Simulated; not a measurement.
**C3H7BTe: a spread of methods and bases**

Aim: run C3H7BTe under a spread of inputs, and see what each costs and gives.

Computed with an electronic-structure code, Gaussian basis. Level: the settings change from run to run.

1 further run of the same task is left out (for a known fault of the program). Runs told in other sessions of the task aren't counted.

**1. The geometry**

An earlier PBE0-D4 in a triple-zeta def2 set relaxation fixed the geometry. Te takes a core potential in def2 sets; no spin-orbit term is included.

SMILES `CCB1C[Te]1`, 12 atoms, charge 0, spin multiplicity 1.

Atoms are counted from 1 here; the program's logs count them from 0.

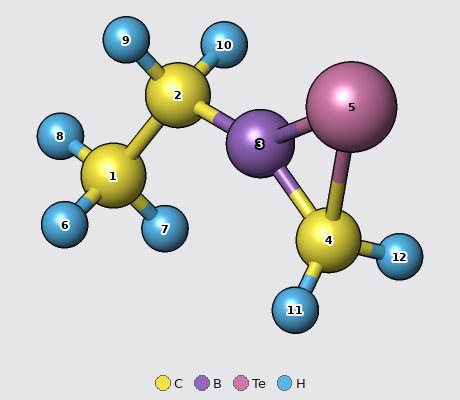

The structure; carbon yellow, boron purple, tellurium pink, hydrogen blue; atoms are numbered from 1 in the order of the file.

**2. wB97X-V/def2-TZVPP**

Options: multiplicity 3.

in.yaml

```yaml
crystal:
  periodic: [false, false, false]
  atoms:
    - {symbol: C, position_ang: [-1.563840, -0.573626, -0.009815]}
    - {symbol: C, position_ang: [-0.329030, -0.429640, -0.897200]}
    - {symbol: B, position_ang: [0.849430, 0.344582, -0.262303]}
    - {symbol: C, position_ang: [1.495424, 0.771004, 1.046494]}
    - {symbol: Te, position_ang: [2.615607, 1.402540, -0.769510]}
    - {symbol: H, position_ang: [-2.007294, 0.400077, 0.210302]}
    - {symbol: H, position_ang: [-1.313046, -1.041435, 0.944654]}
    - {symbol: H, position_ang: [-2.331226, -1.184045, -0.491480]}
    - {symbol: H, position_ang: [-0.585476, -0.000533, -1.870334]}
    - {symbol: H, position_ang: [0.080388, -1.423848, -1.134405]}
    - {symbol: H, position_ang: [1.110989, 1.614147, 1.613560]}
    - {symbol: H, position_ang: [2.055172, 0.065378, 1.654136]}
basis:
  gaussian: {orbitals: def2-TZVPP}
magnetization: {spin_polarized: true, initial_magnetization: 2}
hamiltonian: {xc: {name: wB97X-V}}
```

On the command line:

```bash
$ dft run in.yaml --threads 4 --pin off --events-out ev --progress --plain --max-ram 10444MiB
```

Log:

```text
Functional definition: wB97X-V
  name "wB97X-V"
  cite "Mardirossian & Head-Gordon, Phys. Chem. Chem. Phys. 16, 9904 (2014) doi:10.1039/C3CP54374A"
  cite "Becke, J. Chem. Phys. 107, 8554 (1997) doi:10.1063/1.475007"
  cite "Vydrov & Van Voorhis, J. Chem. Phys. 133, 244103 (2010) doi:10.1063/1.3521275"
  parameter omega = 0.3/bohr
  parameter cx = 0.167
  parameter cx1 = 0.603
  parameter cx2 = 1.194
  parameter css0 = 0.556
  parameter css1 = -0.257
  parameter cos0 = 1.219
  parameter cos1 = -1.850
  parameter b = 6.0
  parameter c = 0.01
  exchange = spin_sum(e_x_unif_sr(omega)*poly(b97_u_x, 1 - cx, cx1, cx2)) + cx*exact_x_sr(omega) + exact_x_lr(omega)
  correlation = spin_sum(e_c_pw_same_spin*poly(b97_u_same, css0, css1))
      + integral(e_c_pw_opposite_spin*poly(b97_u_opposite, cos0, cos1)) + vv10(b, c)
1533 factors; their error is unknown
390 factors; integrals over basis functions are off by at most 1.7e-5 eV
mean field evaluation 1: about -11183.5866 eV, gradient 4.0e1 eV
mean field evaluation 2: about -11185.3868 eV, gradient 3.4e1 eV
mean field evaluation 4: about -11191.0704 eV, gradient 1.9e0 eV
mean field evaluation 8: about -11191.1077 eV, gradient 9.7e-2 eV
mean field evaluation 16: about -11191.1415 eV, gradient 2.4e-2 eV
mean field evaluation 32: about -11191.2802 eV, gradient 2.2e-5 eV
mean field -11191.28022824 eV, -411.2719626657 hartree, gradient 8.3e-6 eV, S^2 2.008090; 4 other end points of the search recorded, 0 dependent functions left out
reference -11191.28022697 eV, -411.2719626191 hartree; 28, 26 occupied and 244, 246 virtual orbitals, 1533 factors
Total energy: -11191.28022697 eV, -411.2719626191 hartree
```

It took 65 s on 4 threads of Arm Neoverse V2, shared host; peak memory 1.5 GiB.

⟨S²⟩ 2.008.

**3. r2SCAN0/def2-TZVPP**

Options: unrestricted orbitals, coordinates scaled by 1.05.

in.yaml

```yaml
crystal:
  periodic: [false, false, false]
  atoms:
    - {symbol: C, position_ang: [-1.642032, -0.602308, -0.010305]}
    - {symbol: C, position_ang: [-0.345481, -0.451122, -0.942060]}
    - {symbol: B, position_ang: [0.891902, 0.361811, -0.275419]}
    - {symbol: C, position_ang: [1.570195, 0.809554, 1.098819]}
    - {symbol: Te, position_ang: [2.746387, 1.472667, -0.807985]}
    - {symbol: H, position_ang: [-2.107659, 0.420080, 0.220817]}
    - {symbol: H, position_ang: [-1.378698, -1.093507, 0.991887]}
    - {symbol: H, position_ang: [-2.447787, -1.243247, -0.516054]}
    - {symbol: H, position_ang: [-0.614750, -0.000560, -1.963851]}
    - {symbol: H, position_ang: [0.084407, -1.495041, -1.191125]}
    - {symbol: H, position_ang: [1.166538, 1.694855, 1.694238]}
    - {symbol: H, position_ang: [2.157931, 0.068647, 1.736842]}
basis:
  gaussian: {orbitals: def2-TZVPP}
magnetization: {spin_polarized: true, initial_magnetization: 0}
hamiltonian: {xc: {name: r2SCAN0}}
```

The command is unchanged.

Log:

```text
Functional definition: r2SCAN0
  name "r2SCAN0"
  cite "Bursch, Neugebauer, Ehlert & Grimme, J. Chem. Phys. 156, 134105 (2022) doi:10.1063/5.0086040"
  cite "Furness, Kaplan, Ning, Perdew & Sun, J. Phys. Chem. Lett. 11, 8208 (2020) doi:10.1021/acs.jpclett.0c02405"
  cite "Furness, Kaplan, Ning, Perdew & Sun, J. Phys. Chem. Lett. 11, 9248 (2020) doi:10.1021/acs.jpclett.0c03077"
  parent r2scan
  parameter a = 0.25
  parameter k0 = 0.174
  parameter k1 = 0.065
  parameter a1 = 4.9479
  exchange = (1 - a)*r2scan_x(k0 = k0, k1 = k1, a1 = a1) + a*exact_x
  correlation = r2scan_c
1560 factors; their error is unknown
mean field evaluation 1: about -11182.3688 eV, gradient 4.9e1 eV
mean field evaluation 2: about -11161.4622 eV, gradient 7.5e1 eV
mean field evaluation 4: about -11194.4894 eV, gradient 6.2e0 eV
mean field evaluation 8: about -11194.6728 eV, gradient 1.3e-1 eV
mean field evaluation 16: about -11194.7965 eV, gradient 1.3e-3 eV
mean field -11194.79648031 eV, -411.4011825457 hartree, gradient 4.5e-5 eV, S^2 0.000000; 0 other end points of the search recorded, 0 dependent functions left out
reference -11194.79649373 eV, -411.4011830391 hartree; 27, 27 occupied and 245, 245 virtual orbitals, 1560 factors
Total energy: -11194.79649373 eV, -411.4011830391 hartree
```

Run time: 12 s. Hardware: 4 threads of Arm Neoverse V2, shared host; peak memory 0.85 GiB.

⟨S²⟩ 0.000.

**4. wB97X/def2-SVP**

This run has charge +1, multiplicity 2.

in.yaml

```yaml
crystal:
  periodic: [false, false, false]
  atoms:
    - {symbol: C, position_ang: [-1.563840, -0.573626, -0.009815]}
    - {symbol: C, position_ang: [-0.329030, -0.429640, -0.897200]}
    - {symbol: B, position_ang: [0.849430, 0.344582, -0.262303]}
    - {symbol: C, position_ang: [1.495424, 0.771004, 1.046494]}
    - {symbol: Te, position_ang: [2.615607, 1.402540, -0.769510]}
    - {symbol: H, position_ang: [-2.007294, 0.400077, 0.210302]}
    - {symbol: H, position_ang: [-1.313046, -1.041435, 0.944654]}
    - {symbol: H, position_ang: [-2.331226, -1.184045, -0.491480]}
    - {symbol: H, position_ang: [-0.585476, -0.000533, -1.870334]}
    - {symbol: H, position_ang: [0.080388, -1.423848, -1.134405]}
    - {symbol: H, position_ang: [1.110989, 1.614147, 1.613560]}
    - {symbol: H, position_ang: [2.055172, 0.065378, 1.654136]}
basis:
  gaussian: {orbitals: def2-SVP}
total_charge: 1
magnetization: {spin_polarized: true, initial_magnetization: 1}
hamiltonian: {xc: {name: wB97X}}
```

Same command.

Log:

```text
Functional definition: wB97X
  name "wB97X"
  cite "Chai & Head-Gordon, J. Chem. Phys. 128, 084106 (2008) doi:10.1063/1.2834918"
  cite "Becke, J. Chem. Phys. 107, 8554 (1997) doi:10.1063/1.475007"
  parameter omega = 0.3/bohr
  parameter cx = 0.157706
  parameter cx1 = 0.726479
  parameter cx2 = 1.04760
  parameter cx3 = -5.70635
  parameter cx4 = 13.2794
  parameter css1 = -4.33879
  parameter css2 = 18.2308
  parameter css3 = -31.7430
  parameter css4 = 17.2901
  parameter cos1 = 2.37031
  parameter cos2 = -11.3995
  parameter cos3 = 6.58405
  parameter cos4 = -3.78132
  # The coefficients of nought are those of the uniform gas.
  exchange = spin_sum(e_x_unif_sr(omega)*poly(b97_u_x, 1 - cx, cx1, cx2, cx3, cx4)) + cx*exact_x_sr(omega)
      + exact_x_lr(omega)
  correlation = spin_sum(e_c_pw_same_spin*poly(b97_u_same, 1, css1, css2, css3, css4))
      + integral(e_c_pw_opposite_spin*poly(b97_u_opposite, 1, cos1, cos2, cos3, cos4))
1278 factors; integrals over basis functions are off by at most 1.4e-3 eV
349 factors; integrals over basis functions are off by at most 7.9e-6 eV
mean field evaluation 1: about -11172.5572 eV, gradient 4.4e1 eV
mean field evaluation 2: about -11162.2856 eV, gradient 5.6e1 eV
mean field evaluation 4: about -11183.3293 eV, gradient 3.0e0 eV
mean field evaluation 8: about -11183.5828 eV, gradient 1.8e-1 eV
mean field evaluation 16: about -11183.5851 eV, gradient 8.2e-3 eV
mean field evaluation 32: about -11183.0392 eV, gradient 2.9e0 eV
mean field -11183.58508742 eV, -410.9891714564 hartree, gradient 5.5e-5 eV, S^2 0.752947; 2 other end points of the search recorded, 0 dependent functions left out
reference -11183.58505930 eV, -410.9891704229 hartree; 27, 26 occupied and 90, 91 virtual orbitals, 1278 factors
Total energy: -11183.58505930 eV, -410.9891704229 hartree
```

It took 10 s on 4 threads of Arm Neoverse V2, shared host.

⟨S²⟩ 0.753.

**5. RPA/def2-TZVPD**

Set apart from the defaults: a point charge of 0.50 e beside it.

in.yaml: that of step 4 with these lines changed.

```diff
@@ -16,5 +16,4 @@
 basis:
-  gaussian: {orbitals: def2-SVP}
-total_charge: 1
-magnetization: {spin_polarized: true, initial_magnetization: 1}
-hamiltonian: {xc: {name: wB97X}}
+  gaussian: {orbitals: def2-TZVPD, point_charges: [{charge: 0.50, position_ang: [6.121, 0.669, -0.121]}]}
+hamiltonian: {xc: {name: r2SCAN}}
+correlation: {method: rpa}
```

The command is unchanged.

Log:

```text
Functional definition: r2SCAN
  name "r2SCAN"
  cite "Furness, Kaplan, Ning, Perdew & Sun, J. Phys. Chem. Lett. 11, 8208 (2020) doi:10.1021/acs.jpclett.0c02405"
  cite "Furness, Kaplan, Ning, Perdew & Sun, J. Phys. Chem. Lett. 11, 9248 (2020) doi:10.1021/acs.jpclett.0c03077"
  parent r2scan
  parameter k0 = 0.174
  parameter k1 = 0.065
  parameter a1 = 4.9479
  exchange = r2scan_x(k0 = k0, k1 = k1, a1 = a1)
  correlation = r2scan_c
1994 factors; integrals over basis functions are off by at most 6.9e-4 eV
mean field evaluation 1: about -11173.3238 eV, gradient 9.6e1 eV
mean field evaluation 2: about -11173.3244 eV, gradient 9.6e1 eV
mean field evaluation 4: about -11194.1349 eV, gradient 3.2e1 eV
mean field evaluation 8: about -11196.8128 eV, gradient 5.6e-1 eV
mean field evaluation 16: about -11196.8143 eV, gradient 1.5e-3 eV
mean field evaluation 32: about -11194.0750 eV, gradient 2.4e1 eV
mean field -11196.81433668 eV, -411.4753373998 hartree, gradient 2.2e-6 eV, S^2 0.000000; 1 other end points of the search recorded, 0 dependent functions left out
8 core orbitals not correlated: weight in the atoms' cores, before any rotation towards them, 1.000 or more for the frozen orbitals, at most 0.000 for the correlated occupied ones
reference -11139.80218253 eV, -409.3801793789 hartree; 19, 19 occupied and 243, 243 virtual orbitals, 1994 factors
Total energy: -11181.67868283 eV, -410.9191123798 hartree
```

Wall time 18 s (4 threads of Arm Neoverse V2, shared host); peak memory 0.95 GiB.

**6. HF/x2c-TZVPPall**

This run has finite nuclei, the search for lower states set to light.

in.yaml: that of step 5 with these lines changed.

```diff
@@ -16,4 +16,5 @@
 basis:
-  gaussian: {orbitals: def2-TZVPD, point_charges: [{charge: 0.50, position_ang: [6.121, 0.669, -0.121]}]}
-hamiltonian: {xc: {name: r2SCAN}}
-correlation: {method: rpa}
+  gaussian: {orbitals: x2c-TZVPPall, nuclear_model: gaussian}
+hamiltonian: {xc: {name: HF}}
+scf: {lower_state_search: light}
+output: {forces: true}
```

The command is unchanged.

Log:

```text
Functional definition: HF
  name "HF"
  cite "Fock, Z. Phys. 61, 126 (1930) doi:10.1007/BF01340294"
  parent pbe
  exchange = exact_x
  correlation = 0
2077 factors; their error is unknown
mean field evaluation 1: about -188659.9445 eV, gradient 3.6e1 eV
mean field evaluation 2: about -188662.6181 eV, gradient 1.9e1 eV
mean field evaluation 4: about -188663.5287 eV, gradient 2.1e0 eV
mean field evaluation 8: about -188663.5394 eV, gradient 5.8e-2 eV
mean field evaluation 16: about -188664.8498 eV, gradient 1.3e-5 eV
mean field -188664.84984026 eV, -6933.3053500013 hartree, gradient 1.3e-5 eV, S^2 0.000000; 0 other end points of the search recorded, 0 dependent functions left out
the calculation of the forces begins
reference -188664.84984026 eV, -6933.3053500013 hartree; 41, 41 occupied and 241, 241 virtual orbitals, 2077 factors
Total energy: -188664.84984026 eV, -6933.3053500013 hartree
Relativity: scalar
Atom 0 at    -1.563840    -0.573626    -0.009815 Å, force    -0.383782    -0.048415     0.241898 eV/Å
Atom 1 at    -0.329030    -0.429640    -0.897200 Å, force    -0.073528    -0.337438    -0.564627 eV/Å
Atom 2 at     0.849430     0.344582    -0.262303 Å, force    -0.112522    -0.036367     0.253402 eV/Å
Atom 3 at     1.495424     0.771004     1.046494 Å, force     0.060425     0.045123     0.513514 eV/Å
Atom 4 at     2.615607     1.402540    -0.769510 Å, force     0.415696     0.243686    -0.142816 eV/Å
Atom 5 at    -2.007294     0.400077     0.210302 Å, force     0.108335    -0.267013    -0.061705 eV/Å
Atom 6 at    -1.313046    -1.041435     0.944654 Å, force    -0.079724     0.118803    -0.274514 eV/Å
Atom 7 at    -2.331226    -1.184045    -0.491480 Å, force     0.229124     0.182420     0.139050 eV/Å
Atom 8 at    -0.585476    -0.000533    -1.870334 Å, force     0.053475    -0.105650     0.329815 eV/Å
Atom 9 at     0.080388    -1.423848    -1.134405 Å, force    -0.119884     0.276252     0.094533 eV/Å
Atom 10 at     1.110989     1.614147     1.613560 Å, force     0.128582    -0.326567    -0.255521 eV/Å
Atom 11 at     2.055172     0.065378     1.654136 Å, force    -0.226198     0.255165    -0.273029 eV/Å
Dipole moment:    -0.371629    -0.233690     0.189338 e Å
```

It took 7.5 s on 4 threads of Arm Neoverse V2, shared host; peak memory 1 GiB.

Largest force 0.662 eV/Å, dipole 2.30 D.

**7. RPBE/def2-TZVPP**

Options: density fitting with def2-universal-jkfit, D3(BJ) dispersion.

in.yaml: that of step 6 with these lines changed.

```diff
@@ -16,5 +16,3 @@
 basis:
-  gaussian: {orbitals: x2c-TZVPPall, nuclear_model: gaussian}
-hamiltonian: {xc: {name: HF}}
-scf: {lower_state_search: light}
-output: {forces: true}
+  gaussian: {orbitals: def2-TZVPP, fitting: {mean_field: def2-universal-jkfit}}
+hamiltonian: {xc: {name: RPBE}, dispersion: d3bj}
```

Launched as before.

Log:

```text
Functional definition: RPBE
  name "RPBE"
  cite "Hammer, Hansen & Nørskov, Phys. Rev. B 59, 7413 (1999) doi:10.1103/PhysRevB.59.7413"
  cite "Perdew, Burke & Ernzerhof, Phys. Rev. Lett. 77, 3865 (1996) doi:10.1103/PhysRevLett.77.3865"
  parameter kappa = 0.804
  parameter beta = 0.06672455060314922
  exchange = rpbe_x(kappa = kappa, mu = beta*pi^2/3)
  correlation = pbe_c(beta = beta)
644 factors; integrals over basis functions are off by at most 9.3e-1 eV
mean field evaluation 1: about -11163.4402 eV, gradient 1.1e2 eV
mean field evaluation 2: about -10820.0541 eV, gradient 3.1e2 eV
mean field evaluation 4: about -11194.6610 eV, gradient 3.9e1 eV
mean field evaluation 8: about -11198.3411 eV, gradient 4.3e-1 eV
mean field evaluation 16: about -11198.3438 eV, gradient 2.2e-4 eV
mean field -11198.34382786 eV, -411.5315451637 hartree, gradient 6.0e-5 eV, S^2 0.000000; 0 other end points of the search recorded, 0 dependent functions left out
reference -11198.34387465 eV, -411.5315468834 hartree; 27, 27 occupied and 245, 245 virtual orbitals, 644 factors
Total energy: -11199.86709373 eV, -411.5875241521 hartree
```

Wall time 2.2 s (4 threads of Arm Neoverse V2, shared host).

**8. PBEsol/STO-3G**

Set apart from the defaults: atoms shaken by 0.15 Å, the search for lower states set to full.

in.yaml

```yaml
crystal:
  periodic: [false, false, false]
  atoms:
    - {symbol: C, position_ang: [-1.906202, -0.621404, 0.150221]}
    - {symbol: C, position_ang: [-0.412177, -0.344030, -1.099401]}
    - {symbol: B, position_ang: [0.943909, 0.044274, 0.068258]}
    - {symbol: C, position_ang: [1.389967, 0.771436, 0.914030]}
    - {symbol: Te, position_ang: [2.569442, 1.263068, -0.709244]}
    - {symbol: H, position_ang: [-2.128755, 0.222451, 0.248286]}
    - {symbol: H, position_ang: [-1.249110, -1.207921, 1.000463]}
    - {symbol: H, position_ang: [-2.421913, -1.232882, -0.580857]}
    - {symbol: H, position_ang: [-0.481483, 0.122575, -1.875901]}
    - {symbol: H, position_ang: [0.171907, -1.418098, -1.163122]}
    - {symbol: H, position_ang: [0.758549, 1.513699, 1.613421]}
    - {symbol: H, position_ang: [2.090018, 0.229458, 1.716476]}
basis:
  gaussian: {orbitals: STO-3G}
hamiltonian: {xc: {name: PBEsol}}
scf: {lower_state_search: full}
output: {forces: true}
```

Launched as before.

Log:

```text
Functional definition: PBEsol
  name "PBEsol"
  cite "Perdew et al., Phys. Rev. Lett. 100, 136406 (2008) doi:10.1103/PhysRevLett.100.136406"
  cite "Perdew, Burke & Ernzerhof, Phys. Rev. Lett. 77, 3865 (1996) doi:10.1103/PhysRevLett.77.3865"
  parent pbesol
  exchange = pbesol_x
  correlation = pbesol_c
660 factors; integrals over basis functions are off by at most 8.2e-5 eV
mean field evaluation 1: about -181942.3721 eV, gradient 1.3e1 eV
mean field evaluation 2: about -181942.2044 eV, gradient 1.3e1 eV
mean field evaluation 4: about -181943.0206 eV, gradient 5.1e0 eV
mean field evaluation 8: about -181943.1105 eV, gradient 8.9e-2 eV
mean field evaluation 16: about -181943.1100 eV, gradient 1.7e-5 eV
mean field -181943.11003334 eV, -6686.2859682559 hartree, gradient 1.7e-5 eV, S^2 0.000000; 0 other end points of the search recorded, 0 dependent functions left out
the calculation of the forces begins
reference -181943.11006132 eV, -6686.2859692840 hartree; 41, 41 occupied and 13, 13 virtual orbitals, 660 factors
Total energy: -181943.11006132 eV, -6686.2859692840 hartree
Atom 0 at    -1.906202    -0.621404     0.150221 Å, force    11.745358   -16.855809    -4.444450 eV/Å
Atom 1 at    -0.412177    -0.344030    -1.099401 Å, force     3.814077   -11.080050    19.384465 eV/Å
Atom 2 at     0.943909     0.044274     0.068258 Å, force   -11.134087   -10.817503   -21.252035 eV/Å
Atom 3 at     1.389967     0.771436     0.914030 Å, force     7.569499    12.065877    22.337599 eV/Å
Atom 4 at     2.569442     1.263068    -0.709244 Å, force     0.812314     0.094474    -1.659317 eV/Å
Atom 5 at    -2.128755     0.222451     0.248286 Å, force    -4.928391    16.016605     2.683187 eV/Å
Atom 6 at    -1.249110    -1.207921     1.000463 Å, force    -2.737117     1.874829    -2.299781 eV/Å
Atom 7 at    -2.421913    -1.232882    -0.580857 Å, force    -1.220371    -0.524159     0.496872 eV/Å
Atom 8 at    -0.481483     0.122575    -1.875901 Å, force    -1.153039     7.137183   -11.389154 eV/Å
Atom 9 at     0.171907    -1.418098    -1.163122 Å, force    -2.704054     2.095002    -1.077566 eV/Å
Atom 10 at     0.758549     1.513699     1.613421 Å, force     1.354908    -1.240465    -1.731753 eV/Å
Atom 11 at     2.090018     0.229458     1.716476 Å, force    -1.419097     1.234016    -1.048067 eV/Å
Dipole moment:    -0.228703    -0.304718     0.321269 e Å
```

Run time: 0.85 s. Hardware: 4 threads of Arm Neoverse V2, shared host.

Largest force 26.492 eV/Å, dipole 2.39 D.

**9. BLYP/def2-SVPD**

This run has finite nuclei.

in.yaml

```yaml
crystal:
  periodic: [false, false, false]
  atoms:
    - {symbol: C, position_ang: [-1.563840, -0.573626, -0.009815]}
    - {symbol: C, position_ang: [-0.329030, -0.429640, -0.897200]}
    - {symbol: B, position_ang: [0.849430, 0.344582, -0.262303]}
    - {symbol: C, position_ang: [1.495424, 0.771004, 1.046494]}
    - {symbol: Te, position_ang: [2.615607, 1.402540, -0.769510]}
    - {symbol: H, position_ang: [-2.007294, 0.400077, 0.210302]}
    - {symbol: H, position_ang: [-1.313046, -1.041435, 0.944654]}
    - {symbol: H, position_ang: [-2.331226, -1.184045, -0.491480]}
    - {symbol: H, position_ang: [-0.585476, -0.000533, -1.870334]}
    - {symbol: H, position_ang: [0.080388, -1.423848, -1.134405]}
    - {symbol: H, position_ang: [1.110989, 1.614147, 1.613560]}
    - {symbol: H, position_ang: [2.055172, 0.065378, 1.654136]}
basis:
  gaussian: {orbitals: def2-SVPD, nuclear_model: gaussian}
hamiltonian: {xc: {name: BLYP}}
```

The command is unchanged.

Log:

```text
Functional definition: BLYP
  name "BLYP"
  cite "Becke, Phys. Rev. A 38, 3098 (1988) doi:10.1103/PhysRevA.38.3098"
  cite "Lee, Yang & Parr, Phys. Rev. B 37, 785 (1988) doi:10.1103/PhysRevB.37.785"
  parameter beta = 0.0042
  parameter a = 0.04918
  parameter b = 0.132
  parameter c = 0.2533
  parameter d = 0.349
  exchange = b88_x(beta = beta)
  correlation = lyp_c(a = a, b = b, c = c, d = d)
1494 factors; their error is unknown
mean field evaluation 1: about -11161.9133 eV, gradient 9.7e1 eV
mean field evaluation 2: about -10883.8171 eV, gradient 2.6e2 eV
mean field evaluation 4: about -11183.7670 eV, gradient 3.7e1 eV
mean field evaluation 8: about -11188.0392 eV, gradient 2.6e-1 eV
mean field evaluation 16: about -11187.9845 eV, gradient 3.3e-4 eV
mean field -11187.98453077 eV, -411.1508480175 hartree, gradient 5.0e-5 eV, S^2 0.000000; 0 other end points of the search recorded, 0 dependent functions left out
reference -11187.98495244 eV, -411.1508635135 hartree; 27, 27 occupied and 144, 144 virtual orbitals, 1494 factors
Total energy: -11187.98495244 eV, -411.1508635135 hartree
```

It took 1.9 s on 4 threads of Arm Neoverse V2, shared host.

**10. The runs in one table**

| level | charge | multiplicity | geometry | functions | energy (eV) | time |
| --- | --- | --- | --- | --- | --- | --- |
| wB97X-V/def2-TZVPP | 0 | 3 | relaxed | 272 | -11191.280 | 65 s |
| r2SCAN0/def2-TZVPP | 0 | 1 | scaled | 272 | -11194.796 | 12 s |
| wB97X/def2-SVP | 1 | 2 | relaxed | 117 | -11183.585 | 10 s |
| RPA/def2-TZVPD | 0 | 1 | relaxed, point charge | 270 | -11181.679 | 18 s |
| HF/x2c-TZVPPall | 0 | 1 | relaxed | 282 | -188664.850 | 7.5 s |
| RPBE/def2-TZVPP | 0 | 1 | relaxed | 272 | -11199.867 | 2.2 s |
| PBEsol/STO-3G | 0 | 1 | shaken | 54 | -181943.110 | 0.85 s |
| BLYP/def2-SVPD | 0 | 1 | relaxed | 171 | -11187.985 | 1.9 s |

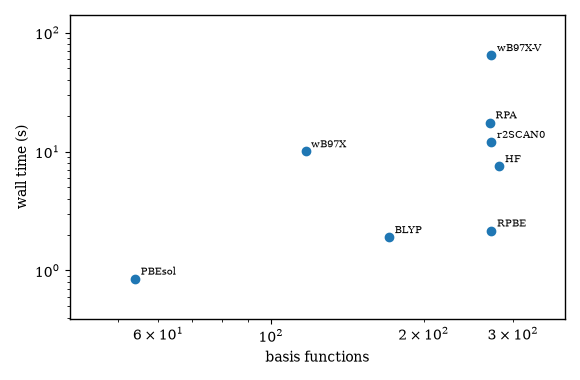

Wall time against the number of basis functions (shared host).

**11. Results**

| quantity | value |
| --- | --- |
| runs | 8 |
| quickest | PBEsol/STO-3G, 0.85 s |
| slowest | wB97X-V/def2-TZVPP, 65 s |
| spread of total energies, same state and geometry | 177476.9 eV |

What this shows: wB97X-V/def2-TZVPP took 76 times as long as PBEsol/STO-3G. The jobs differ in tasks and options as well as level. The totals spread over 177477 eV; they can't be compared across methods or bases. Some of these runs are scalar-relativistic and others not, which shifts the totals of all-electron atoms past neon by several eV an atom and more; core potentials, where a basis has them, take the core out of the total altogether. At the PBE0-D4/def2-TZVP geometry and in the same state, the sound runs without point charges leave forces up to 0.66 eV/Å (HF/x2c-TZVPPall), against 26.5 eV/Å where the atoms were moved.
